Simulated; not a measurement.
# CuI (Marshite, F-43m): phonons up a ladder of methods, part 3 of 3

Wanted: the same phonon run on CuI (Marshite, F-43m) at several levels of theory.

DFT LDA, scalar-relativistic, plane waves, PAW; PAW set soft_1 (the session's first sound run).

So far, highest optical mode at the zone centre (no LO-TO term) (cm⁻¹): step 5 (a first phonon run, LDA, PAW; PAW set soft_1) 155; step 7 (k-mesh 12×12×12, LDA, PAW; PAW set soft_1) 155; step 9 (PBE, PAW; PAW set soft_1, cell volume +11.5 %, k-mesh 12×12×12) 123.

The database entry behind the starting cell differs from later determinations by our own check (about 0.15 % long (mineral sample)), so it need not match the best structure at ambient conditions.

## (10) Relaxation at the next level, level PBE+D3(BJ), PAW; PAW set soft 1, dispersion d3bj (continued)

Level of this step: DFT PBE+D3(BJ), scalar-relativistic, plane waves, PAW; PAW set soft_1.

The steps of the relaxation:

```tsv
step	energy less that of the first step (eV)	largest force component (eV/Å)	pressure (GPa)	volume (Å³)
1	0.0000	0.0000	2.95	50.34
2	-0.0234	0.0000	0.26	52.88
3	-0.0235	0.0000	0.03	53.15
4	-0.0235	0.0000	0.00	53.18
5*	-0.0246	0.0000	-0.01	53.18
6	-0.0246	0.0000	0.00	53.16
7*	-0.0246	0.0000	0.00	53.16
```

Relaxation steps marked * repeat the geometry before them on a plane-wave basis chosen anew for their cell, so energy and pressure can jump there.

The run keeps the 24 symmetry operations that it works with, so distortions that break them were not tested.

```tsv
conventional cell, symmetrised	before	after	change
a (Å)	5.861	5.969	+1.8 %
b (Å)	5.861	5.969	+1.8 %
c (Å)	5.861	5.969	+1.8 %
volume (Å³/atom)	25.17	26.58	+5.6 %
```

Final coordinates:

```
Cu I
1.0
     0.00000    2.98443    2.98443
     2.98443    0.00000    2.98443
     2.98443    2.98443    0.00000
Cu I
1 1
Direct
  0.25000 0.25000 0.25000
  0.00000 0.00000 0.00000
```

Numbers from this step:

```yaml
pressure: -6.78e-5 GPa
gap_on_the_k_mesh: 1.247 eV
volume_per_atom: 26.58 Å³
direct_gap_on_mesh: 1.247 eV
```

The volume is 26.58 Å³/atom, +5.6 % against the base level.

The cell grew by 5.6 % in volume.

## (11) Phonons at this level, level PBE+D3(BJ), PAW; PAW set soft 1, dispersion d3bj

Phonons at this level's own cell.

input.yaml

```yaml
crystal:
  lattice:
    - [0.0, 2.9844332706, 2.9844332706]
    - [2.9844332706, 0.0, 2.9844332706]
    - [2.9844332706, 2.9844332706, 0.0]
  atoms:
    - { symbol: Cu, position: [0.25, 0.25, 0.25] }
    - { symbol: I, position: [0.0, 0.0, 0.0] }
kpoints:
  mp_grid: { grid: [12, 12, 12] }
hamiltonian:
  xc: pbe
  dispersion: d3bj
  pseudopotentials: { kind: paw, paw: { folder: soft_1 } }
scf:
  occupations: { method: fixed }
output:
  eigenvalues: true
phonons:
  method: dfpt
  dielectric: true
  rigid_motions: translations
  raman: true
```

Run with:

```sh
> dft run input.yaml --threads 8 --pin off --max-ram 16384MiB --backend cpu --events-out ev --progress --plain --runs-dir out
```

Numbers of over 12 decimals in the logs are rounded to 6 here.

What it wrote:

```text
[...]
Crystal: 2 atoms, lattice volume = 53.164 Å³
Basis set: ecut = 420 eV, 1037 PW (Γ), exchange–correlation on 60×60×60 points (8 copies of the dense FFT grid, shifted against one another)
Bands: 22, of which v1, the nominal top of the filled ones, is band 18 counted from 1 (17 counted from 0)
Symmetry: 24 space group operations
k-points: 280 of 1728 (irreducible under 4 space group operations, time reversal used)
[...]
ω (cm⁻¹)  modes    IR ((D/Å)²/amu)  static Raman (Å⁴/amu)  depolarisation
        143.22      2             1.1450                49.8040           0.750
        155.09      1             0.5725                26.3408           0.750
  optical modes at Γ + LO–TO along q̂ = [0.0000, 0.0000, 1.0000]:
      ω (cm⁻¹)  modes    IR ((D/Å)²/amu)  static Raman (Å⁴/amu)  depolarisation
        143.22      2             1.1450                49.8040           0.750
        155.09      1             0.5725                26.3408           0.750
[key lines of the parts left out:]
SCF converged after 11 iterations
Free energy (F): -14139.181154 eV
Fermi energy:    8.833812 eV
```

Wall time 2.3 min (8 threads of AMD EPYC 7B13 (Zen 3), shared host); peak memory 2.3 GiB; 17 min of CPU time.

Without the LO-TO term. Patterns of degenerate modes are one choice out of their space. The modes at Γ (shares of kinetic energy by element, %):

```tsv
mode	frequency (cm⁻¹)	symmetry	Cu %	I %
1	0.0	acoustic	33	67
2	0.0	acoustic	33	67
3	0.0	acoustic	33	67
4	143.2	T2	67	33
5	143.2	T2	67	33
6	143.2	T2	67	33
```

The highest optical mode at the zone centre (no LO-TO term) is 143.2 cm⁻¹, -12.1 cm⁻¹ against the base run, at a volume +5.6 % from the base.

## (12) Comparing the runs

Times are for 8 threads of AMD EPYC 7B13 (Zen 3), shared host. Results by setting:

```tsv
no.	level	highest optical mode at the zone centre (no LO-TO term) (cm⁻¹)	volume per atom (Å³)	time	memory (GiB)
1	LDA, PAW; PAW set soft_1	155.3	25.17	2.2 min	2.1
2	PBE, PAW; PAW set soft_1	122.7	28.06	36 s	1.6
3	PBE+D3(BJ), PAW; PAW set soft_1	143.2	26.58	2.3 min	2.3
```

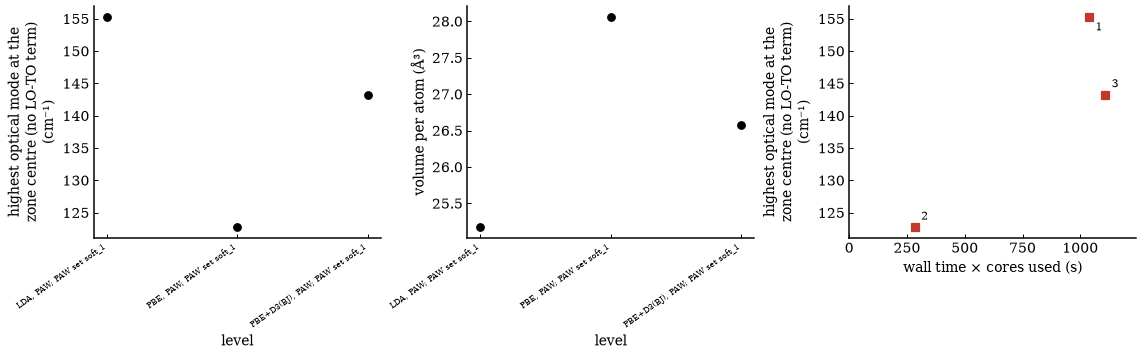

The series as plots; the last panel sets the first result against cost, with the runs numbered as in the table.

## (13) The ladder

All rungs together, with their cost.

Cost is the CPU time of the rung's last relaxation and its phonon run, which differ in method or in what they compute, so the costs are not like for like. Ladder, by row:

```tsv
level	volume (Å³/atom)	gap on mesh (eV)	highest optical mode at Γ (cm⁻¹)	lowest solved mode, acoustic zeros apart (cm⁻¹)	highest frequency (cm⁻¹)	zero-point energy (eV/cell)	mean ε∞	core-minutes
LDA, PAW; PAW set soft_1	25.17	1.225	155.3	155.3	–	–	6.818	16.3
PBE, PAW; PAW set soft_1	28.06	1.1	122.7	122.7	–	–	6.373	5
PBE+D3(BJ), PAW; PAW set soft_1	26.58	1.247	143.2	143.2	–	–	6.481	18
```

## (14) Results

```json
{"highest optical mode at the zone centre (no LO-TO term), LDA, PAW; PAW set soft_1": "155 cm⁻¹", "highest optical mode at the zone centre (no LO-TO term), PBE, PAW; PAW set soft_1": "123 cm⁻¹", "highest optical mode at the zone centre (no LO-TO term), PBE+D3(BJ), PAW; PAW set soft_1": "143 cm⁻¹"}
```

In words: Across the rungs the highest optical mode at the zone centre (no LO-TO term) spans 123 cm⁻¹ (PBE, PAW; PAW set soft_1) to 155 cm⁻¹ (LDA, PAW; PAW set soft_1), a spread of 21.0 % of the base value, while the cell spans 25.17 (LDA, PAW; PAW set soft_1) to 28.06 Å³/atom (PBE, PAW; PAW set soft_1). Rung by rung, a larger cell goes with a softer mode, which suggests that volume drives much of the spread. The phonon runs cost from 4.2 min (PBE, PAW; PAW set soft_1) to 17 min (PBE+D3(BJ), PAW; PAW set soft_1) of CPU time. The rungs differ in method, mesh or in what they compute (field response, Raman tensors), so these times are not like for like. Magnetic starts were tried first and their moments did not last, so the runs shown are non-magnetic; if the real compound is magnetic, its cell and modes can differ much. Spin-orbit coupling is left out, which can matter for the heavy elements here. The PAW files were made for PBE and serve the other functionals too. In the phonons the program treats the change of the C6 weights of the dispersion term with coordination only in part. These are harmonic frequencies at zero temperature: anharmonic shifts, linewidths and thermal expansion are left out.

Calculation against experiment:

| quantity | measured | LDA, PAW; PAW set soft_1 | PBE, PAW; PAW set soft_1 | PBE+D3(BJ), PAW; PAW set soft_1 |
| --- | --- | --- | --- | --- |
| Raman mode, TO at Gamma (cm⁻¹) | 133.3 | 155 (+16.5 %) | 123 (-7.9 %) | 143 (+7.4 %) |

Measured values from arxiv:2305.18931 (2023).

How well it matches: For the Raman mode, of the levels listed nearest comes PBE+D3(BJ), PAW; PAW set soft_1 (+7.4 %, a clear miss) and farthest LDA, PAW; PAW set soft_1 (+16.5 %, a clear miss). The grades are ours: good and fair within 3 and 7 % for the Raman mode. For Raman mode the calculation has a static lattice, without zero-point motion or thermal expansion (measured at up to 10 K).

[Logs are printed without paths, hosts, clocks, repeated set-up lines and the standing remarks that a program may print on its own settings, such as how far it seeks lower states.]

[Hosts, paths, dates, database ids (printed as entryN), source tags and the programs' standing remarks are cut or masked in the printed files.]
